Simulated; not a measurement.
# (LiCl)2 ring (Li2Cl2): one molecule under many settings

Aim: run (LiCl)2 ring (Li2Cl2) under a spread of inputs, and see what each costs and gives.

Computed with an electronic-structure code, Gaussian basis. Level: the settings change from run to run.

### Step 1. The geometry

The geometry comes from an earlier relaxation with PBE0-D4 in a triple-zeta def2 set; it is a stationary point.

4 atoms, charge 0, spin multiplicity 1.

Atoms are counted from 1 here; the program's logs count them from 0.

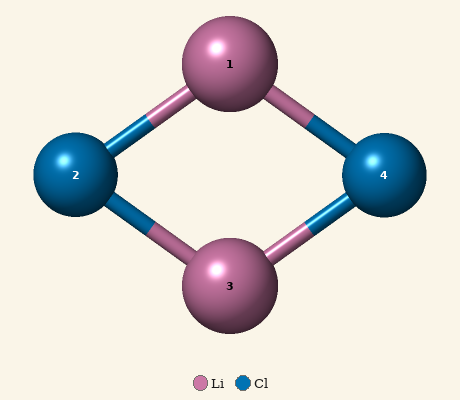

The geometry (lithium pink, chlorine blue); atoms are numbered from 1 in the order of the file.

### Step 2. LC-wPBE/6-31++G**

in.yaml

```yaml
crystal:
  periodic: [false, false, false]
  atoms:
    - {symbol: Li, position_ang: [-0.409229, -0.325863, 1.166678]}
    - {symbol: Cl, position_ang: [1.078459, -1.409320, -0.015296]}
    - {symbol: Li, position_ang: [0.409363, 0.325951, -1.166618]}
    - {symbol: Cl, position_ang: [-1.078583, 1.409233, 0.015236]}
basis:
  gaussian: {orbitals: "6-31++G**"}
hamiltonian: {xc: {name: LC-wPBE}}
scf: {omitted_lower_state_checks: [starts]}
output: {forces: true}
```

Started as:

```
dft run in.yaml --threads 4 --pin off --events-out ev --progress --plain --max-ram 3916MiB
```

Log:

```text
Functional definition: LC-wPBE
  name "LC-wPBE"
  cite "Vydrov & Scuseria, J. Chem. Phys. 125, 234109 (2006) doi:10.1063/1.2409292"
  cite "Heyd & Scuseria, J. Chem. Phys. 120, 7274 (2004) doi:10.1063/1.1668634"
  cite "Ernzerhof & Perdew, J. Chem. Phys. 109, 3313 (1998) doi:10.1063/1.476928"
  cite "Perdew, Burke & Ernzerhof, Phys. Rev. Lett. 77, 3865 (1996) doi:10.1103/PhysRevLett.77.3865"
  parent pbe
  parameter omega = 0.4/bohr
  exchange = pbe_x_sr(omega) + exact_x_lr(omega)
  correlation = pbe_c
these checks for a lower state are left out or cut short: starts
762 factors; their error is unknown
356 factors; integrals over basis functions are off by at most 5.1e-5 eV
mean field evaluation 1: about -25450.8233 eV, gradient 2.1e1 eV
mean field evaluation 2: about -25451.9464 eV, gradient 1.2e1 eV
mean field evaluation 4: about -25452.2448 eV, gradient 1.6e-1 eV
mean field evaluation 8: about -25452.2351 eV, gradient 1.3e-2 eV
mean field -25452.23512074 eV, -935.3523885425 hartree, gradient 5.8e-5 eV, S^2 0.000000; 0 other end points of the search recorded, 0 dependent functions left out
the calculation of the forces begins
reference -25452.23512100 eV, -935.3523885520 hartree; 20, 20 occupied and 64, 64 virtual orbitals, 762 factors
Total energy: -25452.23512100 eV, -935.3523885520 hartree
Atom 0 at    -0.409229    -0.325863     1.166678 Å, force    -0.078362    -0.062133     0.222768 eV/Å
Atom 1 at     1.078459    -1.409320    -0.015296 Å, force     0.127868    -0.166845    -0.001893 eV/Å
Atom 2 at     0.409363     0.325951    -1.166618 Å, force     0.078134     0.062099    -0.222794 eV/Å
Atom 3 at    -1.078583     1.409233     0.015236 Å, force    -0.127641     0.166878     0.001918 eV/Å
Dipole moment:     0.000161     0.000104     0.000070 e Å
Checks for a lower state left out: starts
```

Wall time 1.1 s (4 threads of Arm Neoverse V1, shared host).

Largest force 0.244 eV/Å, dipole 0.00 D.

### Step 3. B3LYP/def2-mTZVPP

This run has density fitting with def2-universal-jkfit, D3(BJ) with three-body dispersion.

in.yaml, as its differences from that of step 2:

```diff
@@ -8,5 +8,4 @@
 basis:
-  gaussian: {orbitals: "6-31++G**"}
-hamiltonian: {xc: {name: LC-wPBE}}
+  gaussian: {orbitals: def2-mTZVPP, fitting: {mean_field: def2-universal-jkfit}}
+hamiltonian: {xc: {name: B3LYP}, dispersion: d3bjatm}
 scf: {omitted_lower_state_checks: [starts]}
-output: {forces: true}
```

The command is unchanged.

Log:

```text
Functional definition: B3LYP
  name "B3LYP"
  cite "Stephens, Devlin, Chabalowski & Frisch, J. Phys. Chem. 98, 11623 (1994) doi:10.1021/j100096a001"
  cite "Becke, Phys. Rev. A 38, 3098 (1988) doi:10.1103/PhysRevA.38.3098"
  cite "Lee, Yang & Parr, Phys. Rev. B 37, 785 (1988) doi:10.1103/PhysRevB.37.785"
  cite "Vosko, Wilk & Nusair, Can. J. Phys. 58, 1200 (1980) doi:10.1139/p80-159"
  parameter a0 = 0.2
  parameter ax = 0.72
  parameter ac = 0.81
  exchange = (1 - a0 - ax)*slater_x + ax*b88_x + a0*exact_x
  correlation = (1 - ac)*vwn_rpa_c + ac*lyp_c
these checks for a lower state are left out or cut short: starts
358 factors; integrals over basis functions are off by at most 1.2e0 eV
mean field evaluation 1: about -25460.8150 eV, gradient 2.7e1 eV
mean field evaluation 2: about -25460.8396 eV, gradient 3.0e1 eV
mean field evaluation 4: about -25462.7961 eV, gradient 7.4e-1 eV
mean field evaluation 8: about -25462.7984 eV, gradient 3.0e-4 eV
mean field -25462.79842127 eV, -935.7405826769 hartree, gradient 6.7e-5 eV, S^2 0.000000; 0 other end points of the search recorded, 0 dependent functions left out
reference -25462.79866742 eV, -935.7405917227 hartree; 20, 20 occupied and 56, 56 virtual orbitals, 358 factors
Total energy: -25463.01584941 eV, -935.7485730138 hartree
Checks for a lower state left out: starts
```

Wall time 0.55 s (4 threads of Arm Neoverse V1, shared host).

### Step 4. wB97M-V/pcseg-2

This run has unrestricted orbitals, a grid of angular degree 47.

in.yaml, as its differences from that of step 3:

```diff
@@ -8,4 +8,6 @@
 basis:
-  gaussian: {orbitals: def2-mTZVPP, fitting: {mean_field: def2-universal-jkfit}}
-hamiltonian: {xc: {name: B3LYP}, dispersion: d3bjatm}
+  gaussian: {orbitals: pcseg-2, final_grid: {core_spheres: 20, valence_spheres: 16, degree: 47}}
+magnetization: {spin_polarized: true, initial_magnetization: 0}
+hamiltonian: {xc: {name: wB97M-V}}
 scf: {omitted_lower_state_checks: [starts]}
+output: {forces: true}
```

Launched as before.

Log:

```text
Functional definition: wB97M-V
  name "wB97M-V"
  cite "Mardirossian & Head-Gordon, J. Chem. Phys. 144, 214110 (2016) doi:10.1063/1.4952647"
  cite "Becke, J. Chem. Phys. 107, 8554 (1997) doi:10.1063/1.475007"
  cite "Vydrov & Van Voorhis, J. Chem. Phys. 133, 244103 (2010) doi:10.1063/1.3521275"
  # Of w^i u^j: cxij and so on, Table III.
  parameter omega = 0.3/bohr
  parameter cx = 0.15
  parameter cx01 = 1.007
  parameter cx10 = 0.259
  parameter css00 = 0.443
  parameter css04 = -1.437
  parameter css10 = -4.535
  parameter css20 = -3.390
  parameter css43 = 4.278
  parameter cos00 = 1.000
  parameter cos10 = 1.358
  parameter cos20 = 2.924
  parameter cos21 = -8.812
  parameter cos60 = -1.390
  parameter cos61 = 9.142
  parameter b = 6.0
  parameter c = 0.01
  gx(w, u) = 1 - cx + cx01*u + cx10*w
  gss(w, u) = css00 + css04*u^4 + css10*w + css20*w^2 + css43*w^4*u^3
  gos(w, u) = cos00 + cos10*w + (cos20 + cos21*u)*w^2 + (cos60 + cos61*u)*w^6
  exchange = spin_sum(e_x_unif_sr(omega)*gx(b97_w, b97_u_x)) + cx*exact_x_sr(omega) + exact_x_lr(omega)
  correlation = spin_sum(e_c_pw_mod_same_spin*gss(b97_w, b97_u_same))
      + integral(e_c_pw_mod_opposite_spin*gos(b97_w_opposite, b97_u_opposite)) + vv10(b, c)
these checks for a lower state are left out or cut short: starts
812 factors; their error is unknown
166 factors; integrals over basis functions are off by at most 2.4e-5 eV
mean field evaluation 1: about -25458.8276 eV, gradient 1.6e1 eV
mean field evaluation 2: about -25459.8460 eV, gradient 1.1e1 eV
mean field evaluation 4: about -25460.2705 eV, gradient 1.9e-1 eV
mean field evaluation 8: about -25460.2943 eV, gradient 2.3e-2 eV
mean field -25460.29431378 eV, -935.6485584242 hartree, gradient 1.4e-5 eV, S^2 0.000000; 0 other end points of the search recorded, 0 dependent functions left out
the calculation of the forces begins
reference -25460.29438748 eV, -935.6485611324 hartree; 20, 20 occupied and 78, 78 virtual orbitals, 812 factors
Total energy: -25460.29438748 eV, -935.6485611324 hartree
Atom 0 at    -0.409229    -0.325863     1.166678 Å, force    -0.026403    -0.020781     0.074680 eV/Å
Atom 1 at     1.078459    -1.409320    -0.015296 Å, force     0.063983    -0.083367    -0.000976 eV/Å
Atom 2 at     0.409363     0.325951    -1.166618 Å, force     0.026171     0.020737    -0.074713 eV/Å
Atom 3 at    -1.078583     1.409233     0.015236 Å, force    -0.063752     0.083411     0.001008 eV/Å
Dipole moment:     0.000156     0.000100     0.000067 e Å
Checks for a lower state left out: starts
```

Run time: 4 s. Hardware: 4 threads of Arm Neoverse V1, shared host.

Largest force 0.105 eV/Å, dipole 0.00 D, ⟨S²⟩ 0.000.

### Step 5. PBE0/STO-3G

Options: D4 dispersion.

in.yaml, as its differences from that of step 4:

```diff
@@ -8,5 +8,4 @@
 basis:
-  gaussian: {orbitals: pcseg-2, final_grid: {core_spheres: 20, valence_spheres: 16, degree: 47}}
-magnetization: {spin_polarized: true, initial_magnetization: 0}
-hamiltonian: {xc: {name: wB97M-V}}
+  gaussian: {orbitals: STO-3G}
+hamiltonian: {xc: {name: PBE0}, dispersion: d4}
 scf: {omitted_lower_state_checks: [starts]}
```

Same command.

Log:

```text
Functional definition: PBE0
  name "PBE0"
  cite "Adamo & Barone, J. Chem. Phys. 110, 6158 (1999) doi:10.1063/1.478522"
  cite "Perdew, Burke & Ernzerhof, Phys. Rev. Lett. 77, 3865 (1996) doi:10.1103/PhysRevLett.77.3865"
  parent pbe
  parameter a = 0.25
  parameter kappa = 0.804
  parameter beta = 0.06672455060314922
  exchange = (1 - a)*pbe_x(kappa = kappa, mu = beta*pi^2/3) + a*exact_x
  correlation = pbe_c(beta = beta)
these checks for a lower state are left out or cut short: starts
311 factors; integrals over basis functions are off by at most 6.2e-4 eV
mean field evaluation 1: about -25174.0227 eV, gradient 9.8e0 eV
mean field evaluation 2: about -25174.4776 eV, gradient 6.0e0 eV
mean field evaluation 4: about -25174.6884 eV, gradient 8.9e-2 eV
mean field evaluation 8: about -25174.8183 eV, gradient 2.2e-3 eV
mean field -25174.81833406 eV, -925.1575096720 hartree, gradient 8.3e-6 eV, S^2 0.000000; 0 other end points of the search recorded, 0 dependent functions left out
the calculation of the forces begins
reference -25174.81836863 eV, -925.1575109423 hartree; 20, 20 occupied and 8, 8 virtual orbitals, 311 factors
Total energy: -25174.87888883 eV, -925.1597350187 hartree
Atom 0 at    -0.409229    -0.325863     1.166678 Å, force     0.140300     0.111970    -0.400684 eV/Å
Atom 1 at     1.078459    -1.409320    -0.015296 Å, force    -0.557338     0.728615     0.007842 eV/Å
Atom 2 at     0.409363     0.325951    -1.166618 Å, force    -0.140650    -0.112091     0.400602 eV/Å
Atom 3 at    -1.078583     1.409233     0.015236 Å, force     0.557688    -0.728495    -0.007761 eV/Å
Dipole moment:     0.000130     0.000085     0.000055 e Å
Checks for a lower state left out: starts
```

It took 0.4 s on 4 threads of Arm Neoverse V1, shared host.

Largest force 0.917 eV/Å, dipole 0.00 D.

### Step 6. All runs side by side

```csv
level,charge,multiplicity,geometry,functions,energy (eV),time
LC-wPBE/6-31++G**,0,1,relaxed,84,-25452.235,1.1 s
B3LYP/def2-mTZVPP,0,1,relaxed,76,-25463.016,0.55 s
wB97M-V/pcseg-2,0,1,relaxed,98,-25460.294,4 s
PBE0/STO-3G,0,1,relaxed,28,-25174.879,0.4 s
```

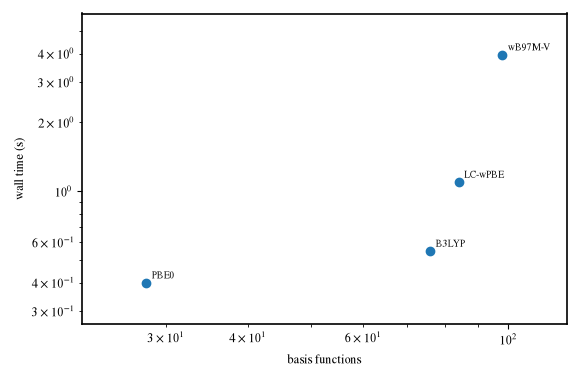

Wall time against the number of basis functions (shared host).

### Step 7. Results

```
                                         quantity                 value
                                             runs                     4
                                         quickest    PBE0/STO-3G, 0.4 s
                                          slowest  wB97M-V/pcseg-2, 4 s
spread of total energies, same state and geometry              288.1 eV
                  dipole, same state and geometry        0.00 to 0.00 D
```

**Reading.** Run time spans a factor of 10, from PBE0/STO-3G to wB97M-V/pcseg-2. The jobs differ in tasks and options as well as level. The totals spread over 288 eV; they can't be compared across methods or bases. At the PBE0-D4/def2-TZVP geometry and in the same state, the sound runs without point charges leave forces up to 0.92 eV/Å (PBE0/STO-3G).
